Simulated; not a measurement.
# Al_Zn in ZnO (P6_3mc), charge −1

How does the lattice of ZnO (P6_3mc) respond to Al_Zn at charge −1, and which states lie at the filling edge? The model is a cell of 72 host atoms with 1 Zn taken out and 1 Al put in.

Calculated with an electronic-structure code; plane-wave PAW DFT, r2SCAN; relaxation and single points of a defect supercell at fixed charge in a uniform background.

### 1. The structure

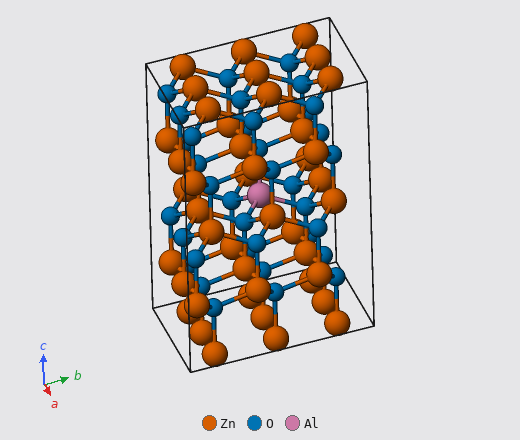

Start, viewed slightly off an axis; zinc orange, oxygen blue, aluminium pink. Some periodic images of atoms are drawn too.

The cell holds 72 atoms: 35 Zn, 36 O and 1 Al. Cell: a = 9.705 Å, b = 9.705 Å, c = 10.424 Å, α = 90.0°, β = 90.0°, γ = 120.0°. It derives from ZnO (space group P6_3mc). Nearest the centre at fractional (0.444, 0.556, 0.500): Al38 at 0.00 Å, O11 at 1.97 Å, O43 at 1.97 Å, O35 at 1.97 Å, O40 at 1.98 Å, Zn9 at 3.21 Å, Zn41 at 3.21 Å, Zn13 at 3.21 Å. The cell carries charge −1.

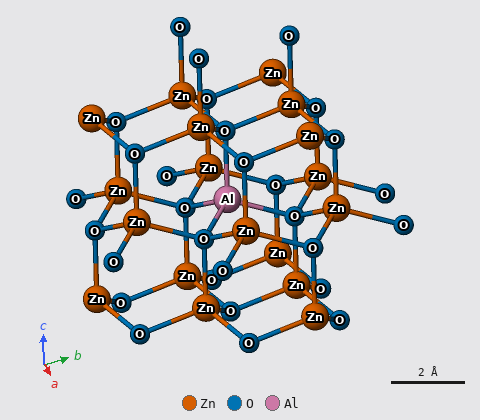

The atoms within 5 Å of the centre.

As a file:

```xyz
72
Lattice="9.7047 0.0000 0.0000 -4.8523 8.4045 0.0000 0.0000 0.0000 10.4244" Properties=species:S:1:pos:R:3 pbc="T T T"
Zn    1.6174    0.9338    2.6083
Zn    0.0000    1.8677    0.0022
O     1.6174    0.9338    4.5862
O     0.0000    1.8677    1.9801
Zn    1.6174    0.9338    7.8205
Zn    0.0000    1.8677    5.2144
O     1.6174    0.9338    9.7984
O     0.0000    1.8677    7.1923
Zn    0.0000    3.7353    2.6083
Zn   -1.6174    4.6692    0.0022
O     0.0000    3.7353    4.5862
O    -1.6174    4.6692    1.9801
Zn    0.0000    3.7353    7.8205
Zn   -1.6174    4.6692    5.2144
O     0.0000    3.7353    9.7984
O    -1.6174    4.6692    7.1923
Zn   -1.6174    6.5368    2.6083
Zn   -3.2349    7.4707    0.0022
O    -1.6174    6.5368    4.5862
O    -3.2349    7.4707    1.9801
Zn   -1.6174    6.5368    7.8205
Zn   -3.2349    7.4707    5.2144
O    -1.6174    6.5368    9.7984
O    -3.2349    7.4707    7.1923
Zn    4.8523    0.9338    2.6083
Zn    3.2349    1.8677    0.0022
O     4.8523    0.9338    4.5862
O     3.2349    1.8677    1.9801
Zn    4.8523    0.9338    7.8205
Zn    3.2349    1.8677    5.2144
O     4.8523    0.9338    9.7984
O     3.2349    1.8677    7.1923
Zn    3.2349    3.7353    2.6083
Zn    1.6174    4.6692    0.0022
O     3.2349    3.7353    4.5862
O     1.6174    4.6692    1.9801
Zn    3.2349    3.7353    7.8205
Al    1.6174    4.6692    5.2144
O     3.2349    3.7353    9.7984
O     1.6174    4.6692    7.1923
Zn    1.6174    6.5368    2.6083
Zn    0.0000    7.4707    0.0022
O     1.6174    6.5368    4.5862
O     0.0000    7.4707    1.9801
Zn    1.6174    6.5368    7.8205
Zn    0.0000    7.4707    5.2144
O     1.6174    6.5368    9.7984
O     0.0000    7.4707    7.1923
Zn    8.0872    0.9338    2.6083
Zn    6.4698    1.8677    0.0022
O     8.0872    0.9338    4.5862
O     6.4698    1.8677    1.9801
Zn    8.0872    0.9338    7.8205
Zn    6.4698    1.8677    5.2144
O     8.0872    0.9338    9.7984
O     6.4698    1.8677    7.1923
Zn    6.4698    3.7353    2.6083
Zn    4.8523    4.6692    0.0022
O     6.4698    3.7353    4.5862
O     4.8523    4.6692    1.9801
Zn    6.4698    3.7353    7.8205
Zn    4.8523    4.6692    5.2144
O     6.4698    3.7353    9.7984
O     4.8523    4.6692    7.1923
Zn    4.8523    6.5368    2.6083
Zn    3.2349    7.4707    0.0022
O     4.8523    6.5368    4.5862
O     3.2349    7.4707    1.9801
Zn    4.8523    6.5368    7.8205
Zn    3.2349    7.4707    5.2144
O     4.8523    6.5368    9.7984
O     3.2349    7.4707    7.1923
```

Known beforehand: the electronic dielectric constant, (5.30, 5.30, 5.34), and the static one, (10.07, 10.07, 10.93), from a response run on this crystal (DFPT, PBEsol) at that run's own cell.

The cell's shortest repeat is 9.7 Å.

The total moment is held at 2 μB.

### 2. Geometry, r2SCAN

Random displacements of about 0.05 Å break the site symmetry at the start, so that the relaxation can reach a distorted minimum if there is one. Forces are taken at one point at (¼, ¼, ¼). The cell holds 1 electron more than the neutral one, with a uniform background that keeps it neutral on the whole. The moment is locked at 2 μB to get this spin state; other moments, where tried, are runs of their own.

Contents of qm1_M2.relax/input.yaml:

```yaml
crystal:
  lattice:
    - [3.23489549, 0.0, 0.0]
    - [-1.61744775, 2.80150168, 0.0]
    - [0.0, 0.0, 5.2122085]
  atoms:
    - { symbol: Zn, position: [0.66666667, 0.33333333, 0.50041752] }
    - { symbol: Zn, position: [0.33333333, 0.66666667, 0.00041752] }
    - { symbol: O, position: [0.66666667, 0.33333333, 0.87989248] }
    - { symbol: O, position: [0.33333333, 0.66666667, 0.37989248] }
  supercell: [3, 3, 2]
  defects: [{ substitution: { at: 37, symbol: Al } }]
total_charge: -1
basis:
  ecutwfc: 500
  xc_grid: 2
hamiltonian:
  xc: r2scan
  pseudopotentials: { kind: paw, paw: { folder: soft_1 } }
kpoints:
  mp_grid: { grid: [1, 1, 1], shift: [0.25, 0.25, 0.25] }
magnetization:
  spin_polarized: true
  initial_magnetization: 2
  spin_locking: { lock_magnetization: hard }
scf:
  occupations: { method: fixed }
  max_iter: 80
output:
  forces: true
  charged_corrections: { epsilon: [5.3, 5.3, 5.34], static_epsilon: [10.07, 10.07, 10.93] }
relax:
  f_tol: 0.02
  max_steps: 80
  random_displacement: { amplitude: 0.05, seed: 1239 }
checkpoint:
  write: "../qm1_M2.relax.run"
  compress: false
  write_wavefunctions: true
  write_every: 100000
```

On the command line:

```sh
dft run input.yaml --threads 4 --pin off --max-ram 15073MiB --backend cpu --events-out ev --progress --plain --runs-dir out
```

Numbers of over 12 decimals in the logs are rounded to 6 here.

Output:

```text
[... repeated set-up lines and file paths are left out, and long positions are rounded to six places ...]
Warning: This run holds its total moment fixed (magnetization.spin_locking.lock_magnetization: hard) and mixes its density by anderson or broyden (scf.mixing.algorithm, typed or taken by auto). [...]
Engine: dft, aarch64-unknown-linux-gnu
Pseudopotentials: kind: paw
Pseudopotential: Zn, paw, valence charge 12, recommended cutoff 500 eV (meta_gga), soft_1/Zn.paw
Pseudopotential: O, paw, valence charge 6, recommended cutoff 500 eV (meta_gga), soft_1/O.paw
Pseudopotential: Al, paw, valence charge 3, recommended cutoff 500 eV (meta_gga), soft_1/Al.paw
Functional definition: r2SCAN
  parameter k0 = 0.174
  parameter k1 = 0.065
  parameter a1 = 4.9479
  exchange = r2scan_x(k0 = k0, k1 = k1, a1 = a1)
  correlation = r2scan_c
Crystal: 72 atoms, lattice volume = 850.248 Å³
Basis set: ecut = 500 eV, 21561 PW (Γ), exchange–correlation on 144×144×160 points (8 copies of the dense FFT grid, shifted against one another)
Bands: 393, of which v1, the nominal top of the filled ones, is band 320 counted from 1 (319 counted from 0)
Symmetry: 1 space group operations
k-points: 1
Non-local potential: Zn, projectors of the file, l = 0: 2, l = 1: 2, l = 2: 3, l = 3: 1
Non-local potential: O, projectors of the file, l = 0: 2, l = 1: 2, l = 2: 1
Non-local potential: Al, projectors of the file, l = 0: 2, l = 1: 2, l = 2: 1
PAW form: soft (Blöchl's): semilocal exchange-correlation on the pseudo side does not see the compensation charge
PAW frozen core: Zn, regenerated for the run's functional (the file was generated under x = pbe(κ = 0.804, μ = 0.219515), c = pbe(β = 0.066725))
PAW frozen core: O, regenerated for the run's functional (the file was generated under x = pbe(κ = 0.804, μ = 0.219515), c = pbe(β = 0.066725))
PAW frozen core: Al, regenerated for the run's functional (the file was generated under x = pbe(κ = 0.804, μ = 0.219515), c = pbe(β = 0.066725))
PAW one-centre angular grid: Zn, 590 points (default); XC on 160 Gauss nodes
PAW one-centre angular grid: O, 302 points (default); XC on 160 Gauss nodes
PAW one-centre angular grid: Al, 302 points (default); XC on 160 Gauss nodes
Initial density: superposition of atomic densities (chi_scale 0.1, normalization cell, long waves kept (reshape's long-wave potential 0.21 eV rms))
Starting moments: Σ|m| = 2 μB on 72 of 72 sites
Initial wavefunctions: pseudopotential atomic-orbital guess
Functional: x = r2scan, c = r2scan; τ floored in thin density (d = 2e-4 eV/Å³)
SCF iter   1: F=—  HF=-137438.078746 eV  |F-HF|=—  |Δ(HF+E_count)|=         —  Δρ=6.09e-2 (↑5.60e-2 ↓6.09e-2)  dr2=6.32e1  dr2_τ=4.01e-1  dr2_m=5.46e-2  M=2.000 μB ∫|m|=2.000 μB  β_m=1.20  ethr=3.10e-3  ⟨swp⟩=5.0  Hψ=3500  notcnv=0  defer=140
preconditioner: auto → Resta (q_TF=auto, 2.602 Å⁻¹)  ε∞=5.7  [insulator: Δε(μ)=0.025 eV  Ē_g=14.918 eV  n_scr=242 (ndim 8)  ℏωp=32.2 eV  f_vac=0.000  ε∞_Penn≈5.7]
spin=Collinear: Resta preconditioning applied to the charge; magnetization (m = ρ↑ − ρ↓) channel mixes plain (no charge-response kernel on spin).
SCF iter   2: F=—  HF=-137425.183967 eV  |F-HF|=—  |Δ(HF+E_count)|=    1.29e1  Δρ=3.12e-2 (↑3.12e-2 ↓3.07e-2)  dr2=2.07e1  dr2_τ=8.35e-2  dr2_m=1.60e-3  M=2.000 μB ∫|m|=2.034 μB  β_m=1.20  ethr=3.10e-3  ⟨swp⟩=2.0  Hψ=1431  notcnv=0  defer=139  κ⁻¹=1.0e0(r=1)
SCF iter   3: F=—  HF=-137423.019768 eV  |F-HF|=—  |Δ(HF+E_count)|=    2.16e0  Δρ=8.65e-3 (↑8.46e-3 ↓8.65e-3)  dr2=2.57e0  dr2_τ=1.48e-2  dr2_m=3.58e-3  M=2.000 μB ∫|m|=2.086 μB  β_m=1.20  ethr=3.10e-3  ⟨swp⟩=2.0  Hψ=1215  notcnv=0  defer=140  κ⁻¹=1.9e-2(r=2)
SCF iter   4: F=—  HF=-137422.600008 eV  |F-HF|=—  |Δ(HF+E_count)|=   4.20e-1  Δρ=4.52e-3 (↑4.06e-3 ↓4.52e-3)  dr2=4.50e-1  dr2_τ=5.64e-3  dr2_m=4.88e-3  M=2.000 μB ∫|m|=2.089 μB  β_m=1.20  ethr=4.02e-4  ⟨swp⟩=2.0  Hψ=1361  notcnv=0  defer=142  κ⁻¹=9.4e-3(r=3)
SCF iter   5: F=—  HF=-137422.897489 eV  |F-HF|=—  |Δ(HF+E_count)|=   2.97e-1  Δρ=3.52e-3 (↑3.52e-3 ↓3.29e-3)  dr2=1.70e-1  dr2_τ=1.37e-3  dr2_m=2.69e-4  M=2.000 μB ∫|m|=2.094 μB  β_m=1.20  ethr=7.03e-5  ⟨swp⟩=2.5  Hψ=1362  notcnv=0  defer=142  κ⁻¹=9.7e-4(r=4)
SCF iter   6: F=—  HF=-137422.981269 eV  |F-HF|=—  |Δ(HF+E_count)|=   8.38e-2  Δρ=1.47e-3 (↑1.04e-3 ↓1.47e-3)  dr2=3.12e-2  dr2_τ=2.36e-4  dr2_m=6.23e-4  M=2.000 μB ∫|m|=2.094 μB  β_m=1.20  ethr=2.65e-5  ⟨swp⟩=3.0  Hψ=1294  notcnv=0  defer=142  κ⁻¹=4.7e-4(r=5)
SCF iter   7: F=—  HF=-137422.964871 eV  |F-HF|=—  |Δ(HF+E_count)|=   1.64e-2  Δρ=5.01e-4 (↑5.01e-4 ↓4.84e-4)  dr2=5.19e-3  dr2_τ=4.73e-5  dr2_m=1.43e-5  M=2.000 μB ∫|m|=2.092 μB  β_m=1.20  ethr=4.87e-6  ⟨swp⟩=3.0  Hψ=1264  notcnv=0  defer=142  κ⁻¹=5.7e-5(r=6)
SCF iter   8: F=—  HF=-137422.965361 eV  |F-HF|=—  |Δ(HF+E_count)|=   4.90e-4  Δρ=3.09e-4 (↑3.09e-4 ↓3.03e-4)  dr2=9.85e-4  dr2_τ=1.21e-5  dr2_m=1.82e-6  M=2.000 μB ∫|m|=2.091 μB  β_m=1.20  ethr=8.12e-7  ⟨swp⟩=2.0  Hψ=1290  notcnv=0  defer=142  κ⁻¹=8.4e-6(r=7)
SCF iter   9: F=—  HF=-137422.971041 eV  |F-HF|=—  |Δ(HF+E_count)|=   5.68e-3  Δρ=2.87e-4 (↑2.87e-4 ↓2.80e-4)  dr2=1.04e-3  dr2_τ=3.97e-6  dr2_m=5.56e-7  M=2.000 μB ∫|m|=2.091 μB  β_m=1.20  ethr=1.54e-7  ⟨swp⟩=2.0  Hψ=1287  notcnv=0  defer=142  κ⁻¹=2.6e-6(r=8)
SCF iter  10: F=—  HF=-137422.971934 eV  |F-HF|=—  |Δ(HF+E_count)|=   8.93e-4  Δρ=1.02e-4 (↑1.01e-4 ↓1.02e-4)  dr2=2.18e-4  dr2_τ=8.88e-7  dr2_m=1.27e-7  M=2.000 μB ∫|m|=2.091 μB  β_m=1.20  ethr=1.54e-7  ⟨swp⟩=2.0  Hψ=1179  notcnv=0  defer=142  κ⁻¹=5.3e-7(r=8)
SCF iter  11: F=—  HF=-137422.971774 eV  |F-HF|=—  |Δ(HF+E_count)|=   1.61e-4  Δρ=4.98e-5 (↑4.98e-5 ↓4.46e-5)  dr2=5.85e-5  dr2_τ=3.66e-7  dr2_m=2.22e-7  M=2.000 μB ∫|m|=2.091 μB  β_m=1.20  ethr=3.41e-8  ⟨swp⟩=2.0  Hψ=1216  notcnv=0  defer=142  κ⁻¹=3.2e-6(r=8)
SCF iter  12: F=—  HF=-137422.971731 eV  |F-HF|=—  |Δ(HF+E_count)|=   4.25e-5  Δρ=1.98e-5 (↑1.98e-5 ↓1.82e-5)  dr2=5.16e-6  dr2_τ=4.85e-8  dr2_m=1.32e-7  M=2.000 μB ∫|m|=2.091 μB  β_m=1.20  ethr=1.56e-9  ⟨swp⟩=2.0  Hψ=2652  notcnv=0  κ⁻¹=4.8e-6(r=8)
SCF iter  13: F=-137422.971733 eV  HF=-137422.971732 eV  |F-HF|=9.37e-7  |Δ(HF+E_count)|=   6.47e-7  Δρ=7.55e-6 (↑6.82e-6 ↓7.55e-6)  dr2=8.85e-7  dr2_τ=1.47e-8  dr2_m=1.43e-8  M=2.000 μB ∫|m|=2.091 μB  ethr=8.06e-10  ⟨swp⟩=3.0  Hψ=1989  notcnv=0
SCF 1 converged in 13 iterations: F = -137422.971733 eV  dr2 = 8.85e-7
  greatest PAW one-centre occupation: 0.987 electrons in one spin orbital (limit 2), on the Zn atom at site 13 (counted from 0), in its partial waves of l = 2
[...]
SCF iter   5: F=—  HF=-137425.174351 eV  |F-HF|=—  |Δ(HF+E_count)|=   6.83e-4  Δρ=2.01e-5 (↑1.81e-5 ↓2.01e-5)  dr2=7.48e-6  dr2_τ=5.93e-8  dr2_m=8.18e-8  M=2.000 μB ∫|m|=2.092 μB  β_m=1.20  ethr=3.40e-9  ⟨swp⟩=2.0  Hψ=1274  notcnv=0  defer=136  κ⁻¹=3.3e-3(r=4)
SCF iter   6: F=—  HF=-137425.174352 eV  |F-HF|=—  |Δ(HF+E_count)|=   1.09e-6  Δρ=1.04e-5 (↑1.04e-5 ↓9.91e-6)  dr2=2.66e-6  dr2_τ=2.09e-8  dr2_m=6.49e-8  M=2.000 μB ∫|m|=2.092 μB  β_m=1.20  ethr=1.17e-9  ⟨swp⟩=2.5  Hψ=1290  notcnv=0  defer=136  κ⁻¹=5.0e-4(r=5)
SCF iter   7: F=—  HF=-137425.174353 eV  |F-HF|=—  |Δ(HF+E_count)|=   8.52e-7  Δρ=4.00e-6 (↑3.73e-6 ↓4.00e-6)  dr2=7.01e-7  dr2_τ=3.05e-9  dr2_m=1.01e-8  M=2.000 μB ∫|m|=2.092 μB  β_m=1.20  ethr=4.16e-10  ⟨swp⟩=2.5  Hψ=1290  notcnv=0  defer=136  κ⁻¹=1.1e-4(r=6)
SCF iter   8: F=—  HF=-137425.174353 eV  |F-HF|=—  |Δ(HF+E_count)|=   8.27e-9  Δρ=2.34e-6 (↑2.34e-6 ↓2.21e-6)  dr2=1.63e-7  dr2_τ=9.34e-10  dr2_m=1.89e-9  M=2.000 μB ∫|m|=2.092 μB  β_m=1.20  ethr=1.10e-10  ⟨swp⟩=2.0  Hψ=1243  notcnv=0  defer=136  κ⁻¹=2.9e-5(r=7)
SCF iter   9: F=—  HF=-137425.174353 eV  |F-HF|=—  |Δ(HF+E_count)|=   3.49e-9  Δρ=1.59e-6 (↑1.59e-6 ↓1.10e-6)  dr2=5.38e-8  dr2_τ=2.85e-10  dr2_m=1.56e-9  M=2.000 μB ∫|m|=2.092 μB  β_m=1.20  ethr=1.56e-11  ⟨swp⟩=3.0  Hψ=1990  notcnv=0  κ⁻¹=1.0e-5(r=8)
SCF iter  10: F=-137425.174353 eV  HF=-137425.174353 eV  |F-HF|=1.05e-9  |Δ(HF+E_count)|=   4.39e-9  Δρ=5.03e-7 (↑4.97e-7 ↓5.03e-7)  dr2=4.75e-9  dr2_τ=4.26e-11  dr2_m=1.14e-10  M=2.000 μB ∫|m|=2.092 μB  ethr=8.41e-12  ⟨swp⟩=3.0  Hψ=1963  notcnv=0
SCF 7 converged in 10 iterations: F = -137425.174353 eV  dr2 = 4.75e-9
relax step   7: F+E_penalty+E_count = -137425.17435257 eV  Δ(F+E_penalty+E_count) = -6.576e-4 eV  max|allowed force component| = 8.529e-3 eV/Å  Δτ_max = 0.0027 Å  (10 SCF iters, accepted)
NSCF: frozen V_eff on 1 k-points
the band table was solved once a step of the walk had ended and its energy, with any forces and stress, was formed, with the checks that follow a solve (3039 applications of the Hamiltonian). They found nothing against the state; [...]
iter 1 solved again at ethr=1.00e-12 eV; its pass at ethr=3.10e-3 eV (dr2=4.75e-9 eV) is discarded
SCF iter   1: F=—  HF=-137425.174353 eV  |F-HF|=—  |Δ(HF+E_count)|=         —  Δρ=5.02e-7 (↑4.97e-7 ↓5.02e-7)  dr2=4.72e-9  dr2_τ=4.22e-11  dr2_m=1.14e-10  M=2.000 μB ∫|m|=2.092 μB  β_m=1.20  ethr=1.00e-12  ⟨swp⟩=2.0  Hψ=2818  notcnv=0
SCF iter   2: F=-137425.174353 eV  HF=-137425.174353 eV  |F-HF|=4.37e-10  |Δ(HF+E_count)|=   1.05e-9  Δρ=3.75e-7 (↑3.66e-7 ↓3.75e-7)  dr2=3.16e-9  dr2_τ=1.85e-11  dr2_m=1.15e-11  M=2.000 μB ∫|m|=2.092 μB  ethr=1.00e-12  ⟨swp⟩=2.0  Hψ=1434  notcnv=0
SCF 8 converged in 2 iterations: F = -137425.174353 eV  dr2 = 3.16e-9
NSCF: frozen V_eff on 1 k-points
the band table was solved once a step of the walk had ended and its energy, with any forces and stress, was formed, with the checks that follow a solve (2214 applications of the Hamiltonian). They found nothing against the state; [...]
SCF converged after 2 iterations
Stability not checked: this state was not tested for a lower state beside it, because the mixer in use, unlike msr1, does not test its closes by its own steps (another_mixer; see scf.mixing.algorithm and scf.lower_state_search)
Magnetization: 2.0000 μB (321.0000 up, 319.0000 down)
Absolute magnetization: 2.1182 μB (∫|ρ↑−ρ↓|, with the PAW one-centre terms)
Spin contamination: 0.0007 ħ² per cell (⟨S²⟩ above its minimum at these occupations)
Per-site moments (μB) at R_I (Å): [(0.00179864, 0.809792), (0.00307813, 0.811122), (0.020485, 0.808938), [... 69 left out ...]
Free energy (F): -137425.174353 eV
Harris-Foulkes:  -137425.174353 eV  (|F-HF|=4.37e-10)
Internal energy: -137425.174353 eV  (E = F + TS)
E sigma→0 (E₀):  -137425.174353 eV
Fermi energy:    9.829766 (↑ 10.196319, ↓ 6.674463) eV
--- Per-component energies (eV) ---
  E_band       = 808.436070
  E_kinetic    = 11239.277384
  E_local      = -78763.543836  (includes V_loc(G=0)·N_el)
  E_nonlocal   = 30991.107033
  E_hartree    = 29766.255871
  E_xc         = -5023.290055
  E_vxc        = -5485.364313  (∫ρ·V_xc dr)
  E_paw        = -73562.198341  (= ΣΔE_a)
  E_vpaw       = -17028.840937  (= ΣTr[D̂ρ^β])
  E_aug_tail   = 0.011898  (compensation charges beyond the density's cutoff)
  E_vtau       = 323.277313  (kinetic-family band-sum trace: ∫τ·v_τ [+ j·A + Jᵃ·Aᵃ] dr)
  E_ewald      = -52065.192728
  E_core_change = -7.601579  (= ΣΔE_core)
  E_smearing   = -0.000000  (= −TS)
  E_closure    = -0.000000  (closes the sum)
  E_deformation_potential = -14.145437  (in the stress; not in F)
  Σ components = -137425.174353   (vs F -137425.174353, Δ=0.00e0)
--- Forces (eV/Å), atoms counted from 1 ---
  atom   1  Zn     0.00732318    -0.00424959     0.00152887
  atom   2  Zn     0.00171651     0.00010229     0.00035787
  [... 6 atoms left out ...]
  atom   9  Zn    -0.00080557     0.00358188    -0.00046411
  [... 1 atom left out ...]
  atom  11  O      0.00125727    -0.00586751    -0.00167583
  [... 1 atom left out ...]
  atom  13  Zn    -0.00497584     0.00073816     0.00429131
  [... 19 atoms left out ...]
  atom  33  Zn     0.00601308    -0.00579161     0.00325315
  [... 1 atom left out ...]
  atom  35  O     -0.00621186     0.00366793    -0.00292555
  [... 2 atoms left out ...]
  atom  38  Al     0.00165131    -0.00252306     0.00632034
  [... 1 atom left out ...]
  atom  40  O     -0.00194890     0.00225003    -0.00286065
  atom  41  Zn    -0.00273101    -0.00027458    -0.00072970
  [... 1 atom left out ...]
  atom  43  O      0.00501668     0.00317533    -0.00316570
  [... 1 atom left out ...]
  atom  45  Zn    -0.00145208     0.00345928     0.00343839
  [... 27 atoms left out ...]
  max |Σ_I F_I| component: 7.02e-3 eV/Å
--- Charged-cell corrections in eV (Makov–Payne, q = -1.000 e, ε = [10.070, 10.070, 10.930]) ---
  F (periodic)     = -137425.174353  (uncorrected; the corrections below are reported, never added to it)
  E_corr1          = +0.209311  (monopole, q²α_M/2ε̄L, of the cell on which ε is isotropic)
  F Makov-Payne    = -137424.965041  (F + E_corr1; no measured alignment; for a localised charge, not one spread in a band: unchecked)
  no potential alignment in this run, which stands beside a crystal: run the host's input off dft write-host-input, and read the two finished runs by dft place-levels (neither reads a slab, a wire or a sheet, whose cell leaves a vacuum)
--- Band table (eV) ---
  k-point 0 ↑: bands = ["-12.6183", "-12.1510", "-12.1260", "-12.0953", [... 385 left out ...] "17.6976", "17.7359", "17.7562", "17.8501"]
  k-point 0 ↓: bands = ["-12.5744", "-12.1018", "-12.0828", "-12.0491", [... 385 left out ...] "17.7562", "17.8041", "17.8139", "17.9218"]
--- Relaxed structure (7 steps of the walk, 7 accepted, 0 SCFs on fresh bases) ---
  F+E_penalty+E_count = -137425.17435257 eV   max|allowed force component| = 8.529e-3 eV/Å
  atoms:
    - { symbol: Zn, position: [0.222531, 0.110923, 0.250704] }
    - { symbol: Zn, position: [0.111006, 0.223153, 0.001110] }
    [... 6 atoms left out ...]
    - { symbol: Zn, position: [0.222305, 0.444908, 0.249854] }
    [... 1 atom left out ...]
    - { symbol: O, position: [0.244110, 0.454099, 0.445614] }
    [... 1 atom left out ...]
    - { symbol: Zn, position: [0.221158, 0.444290, 0.749567] }
    [... 19 atoms left out ...]
    - { symbol: Zn, position: [0.556351, 0.444798, 0.250726] }
    [... 1 atom left out ...]
    - { symbol: O, position: [0.546695, 0.454161, 0.446650] }
    [... 2 atoms left out ...]
    - { symbol: Al, position: [0.445301, 0.554939, 0.501106] }
    [... 1 atom left out ...]
    - { symbol: O, position: [0.445521, 0.554485, 0.672971] }
    - { symbol: Zn, position: [0.555376, 0.778017, 0.250151] }
    [... 1 atom left out ...]
    - { symbol: O, position: [0.546241, 0.756323, 0.446169] }
    [... 1 atom left out ...]
    - { symbol: Zn, position: [0.555499, 0.778723, 0.749161] }
    [... 27 atoms left out ...]
```

Elapsed: 8.3 min, on 4 threads of Arm Neoverse V2, shared host; peak memory 5 GiB.

(Continued in part 2 of 2.)

[Logs are printed without paths, hosts, clocks, repeated set-up lines and the standing remarks that a program may print on its own settings, such as how far it seeks lower states.]

[Hosts, paths, dates, database ids (printed as entryN), source tags and the programs' standing remarks are cut or masked in the printed files.]

[A defect's name tells the site on which it was built; relaxed atoms can leave that site.]

[For some hosts the program warned that the k-mesh of the response run may be too coarse for force constants and the static dielectric constant; such warnings are not shown here.]
